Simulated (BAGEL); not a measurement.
# C2H5F (SMILES CCF): HF/3-21G (density fitting with qzvpp-jkfit)

Aim: the vertical electron affinity of C2H5F at HF/3-21G (density fitting with qzvpp-jkfit), from 2 runs. 

Program for the calculation: BAGEL 1.2.2.

15 further runs of the same task are left out: 15 set aside as unsound or not needed.

**Measured values to compare with.**

NIST CCCBDB quotes, for the gas: dipole moment 1.96 D.

How close the calculation comes is told below.

## Step 1: Starting point

The species is C2H5F (8 atoms), meant as a singlet with charge 0. As SMILES, `CCF`. Geometry: relaxed at PBE0-D4/def2-TZVP.

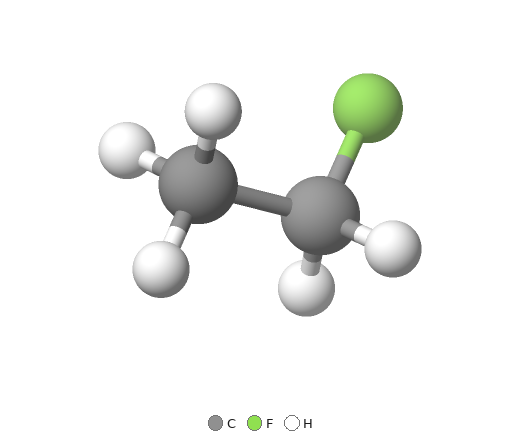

Viewed from a chosen angle; carbon grey, fluorine green, hydrogen white.

## Step 2: A single-point energy at HF/3-21G (density fitting with qzvpp-jkfit)

Input file input.json:

```json
{ "bagel" : [

{
  "title" : "molecule",
  "basis" : "3-21g",
  "df_basis" : "qzvpp-jkfit",
  "angstrom" : true,
  "geometry" : [
    { "atom" : "C", "xyz" : [   -0.431700,    0.566900,   -0.264600 ] },
    { "atom" : "C", "xyz" : [    0.378400,   -0.599100,    0.230500 ] },
    { "atom" : "F", "xyz" : [    1.663300,   -0.186400,    0.546500 ] },
    { "atom" : "H", "xyz" : [   -1.443900,    0.237400,   -0.512600 ] },
    { "atom" : "H", "xyz" : [    0.018600,    0.998500,   -1.160400 ] },
    { "atom" : "H", "xyz" : [   -0.500300,    1.343000,    0.499800 ] },
    { "atom" : "H", "xyz" : [    0.464000,   -1.381500,   -0.529800 ] },
    { "atom" : "H", "xyz" : [   -0.056300,   -1.036000,    1.134800 ] }
  ]
},
{
  "title" : "hf"
},
{
  "title" : "print",
  "file" : "orbitals.molden",
  "orbitals" : true
}

]}
```

Command:

```
BAGEL_NUM_THREADS=1 BAGEL input.json > input.out
```

The log of the run:

```text
* using 1 threads per process

  ===============================================================
  ===============================================================

  *** Geometry ***

  { "atom" : "C", "xyz" : [     -0.815795,      1.071286,     -0.500022 ] },
  { "atom" : "C", "xyz" : [      0.715072,     -1.132135,      0.435582 ] },
  { "atom" : "F", "xyz" : [      3.143181,     -0.352245,      1.032735 ] },
  { "atom" : "H", "xyz" : [     -2.728576,      0.448621,     -0.968674 ] },
  { "atom" : "H", "xyz" : [      0.035149,      1.886892,     -2.192838 ] },
  { "atom" : "H", "xyz" : [     -0.945430,      2.537902,      0.944485 ] },
  { "atom" : "H", "xyz" : [      0.876833,     -2.610657,     -1.001177 ] },
  { "atom" : "H", "xyz" : [     -0.106392,     -1.957756,      2.144461 ] },

  Number of auxiliary basis functions:      317

  Since a DF basis is specified, we compute 2- and 3-index integrals:
    o Being stored without compression. Storage requirement is 0.003 GB

  Number of basis functions:       37
  Number of electrons      :       26

    * METHOD: MOLECULE                             0.06

  *** RHF ***

  === Nuclear Repulsion ===
    79.4159691191

      * DIIS with orbital gradients will be used.

  === RHF iteration (3-21g) ===
      0       -177.02784459          0.02697156           0.01
      1       -177.09260032          0.01262315           0.01
      2       -177.10702777          0.00218363           0.01
      3       -177.10768345          0.00045150           0.01
      4       -177.10771518          0.00013204           0.01
      5       -177.10771932          0.00002162           0.01
      6       -177.10771943          0.00000527           0.01
      7       -177.10771944          0.00000153           0.01
      8       -177.10771944          0.00000019           0.01
      9       -177.10771944          0.00000006           0.01
     10       -177.10771944          0.00000003           0.01
     11       -177.10771944          0.00000001           0.01
    * SCF iteration converged.

    * Permanent dipole moment:
           (    0.819386,     0.188708,     0.216962) a.u.

    * METHOD: HF                                   0.11

    * METHOD: PRINT                                0.00

  ===============================================================
```

Run time: 0.54 s. Hardware: 1 thread of Intel Xeon 6975P-C (Granite Rapids), shared host; peak memory 0.078 GiB.

## Step 3: The doublet anion

input.json, as its differences from that of step 2:

```diff
@@ -19,3 +19,5 @@
 {
-  "title" : "hf"
+  "title" : "uhf",
+  "charge" : -1,
+  "nopen" : 1
 },
```

Command:

```
BAGEL_NUM_THREADS=1 BAGEL input.json > input.out
```

The log of the run:

```text
* using 1 threads per process

  ===============================================================
  ===============================================================

  *** Geometry ***

  { "atom" : "C", "xyz" : [     -0.815795,      1.071286,     -0.500022 ] },
  { "atom" : "C", "xyz" : [      0.715072,     -1.132135,      0.435582 ] },
  { "atom" : "F", "xyz" : [      3.143181,     -0.352245,      1.032735 ] },
  { "atom" : "H", "xyz" : [     -2.728576,      0.448621,     -0.968674 ] },
  { "atom" : "H", "xyz" : [      0.035149,      1.886892,     -2.192838 ] },
  { "atom" : "H", "xyz" : [     -0.945430,      2.537902,      0.944485 ] },
  { "atom" : "H", "xyz" : [      0.876833,     -2.610657,     -1.001177 ] },
  { "atom" : "H", "xyz" : [     -0.106392,     -1.957756,      2.144461 ] },

  Number of auxiliary basis functions:      317

  Since a DF basis is specified, we compute 2- and 3-index integrals:
    o Being stored without compression. Storage requirement is 0.003 GB

  Number of basis functions:       37
  Number of electrons      :       26

    * METHOD: MOLECULE                             0.05

  *** Open-shell HF ***

  === Nuclear Repulsion ===
    79.4159691191

      * DIIS with orbital gradients will be used.

  === UHF iteration (3-21g) ===
      0       -176.67314850          0.06527063           0.02
      1       -176.78492038          0.03116227           0.02
      2       -176.80946262          0.01563915           0.02
      3       -176.81889879          0.00202796           0.02
      4       -176.82210282          0.00166543           0.02
      5       -176.82476079          0.00163138           0.02
      6       -176.82919384          0.00160419           0.02
      7       -176.83461900          0.00147309           0.02
      8       -176.84611290          0.00088057           0.02
      9       -176.84562375          0.00060973           0.02
     10       -176.84728891          0.00066792           0.02
     11       -176.84743402          0.00120710           0.02
     12       -176.84759435          0.00029966           0.02
     13       -176.84763911          0.00011993           0.02
     14       -176.84765122          0.00008317           0.02
     15       -176.84766141          0.00007158           0.02
     16       -176.84767318          0.00004675           0.02
     17       -176.84767752          0.00001943           0.02
     18       -176.84767900          0.00001035           0.02
     19       -176.84767941          0.00000471           0.02
     20       -176.84767944          0.00000237           0.02
     21       -176.84767945          0.00000087           0.02
     22       -176.84767946          0.00000046           0.02
     23       -176.84767946          0.00000025           0.02
     24       -176.84767946          0.00000011           0.02
     25       -176.84767946          0.00000005           0.02
     26       -176.84767946          0.00000004           0.02
     27       -176.84767946          0.00000003           0.02
     28       -176.84767946          0.00000002           0.02
     29       -176.84767946          0.00000001           0.02
     30       -176.84767946          0.00000001           0.02
    * SCF iteration converged.

    * S^2 (UHF) is 0.7574

    * Permanent dipole moment:
           (   -0.334678,    -0.694842,     0.039774) a.u.

    * METHOD: UHF                                  0.71

    * METHOD: PRINT                                0.00

  ===============================================================
```

It took 1.1 s on 1 thread of Intel Xeon 6975P-C (Granite Rapids), shared host; peak memory 0.078 GiB.

## Step 4: Outcome

Level: HF/3-21G (density fitting with qzvpp-jkfit).

```
                                         quantity          value
                      singlet C2H5F: total energy  -177.10772 Eh
                     singlet C2H5F: dipole moment         2.21 D
                       singlet C2H5F: HOMO energy      -13.17 eV
                       singlet C2H5F: LUMO energy        7.39 eV
                     singlet C2H5F: HOMO–LUMO gap       20.56 eV
                      doublet anion: total energy  -176.84768 Eh
                              doublet anion: ⟨S²⟩          0.757
vertical electron affinity (to the doublet anion)      -7.076 eV
```

**Reading.** The anion lies 7.08 eV (683 kJ/mol) above the neutral: the electron isn't bound at this level, and such a value depends on the basis. Without diffuse functions anions come out too high. Hartree–Fock misses the correlation that binds many anions. At HF/3-21G: Experiment gives 1.96 D for the dipole moment (NIST CCCBDB), so the computed value is 0.25 D (13 %) too high.
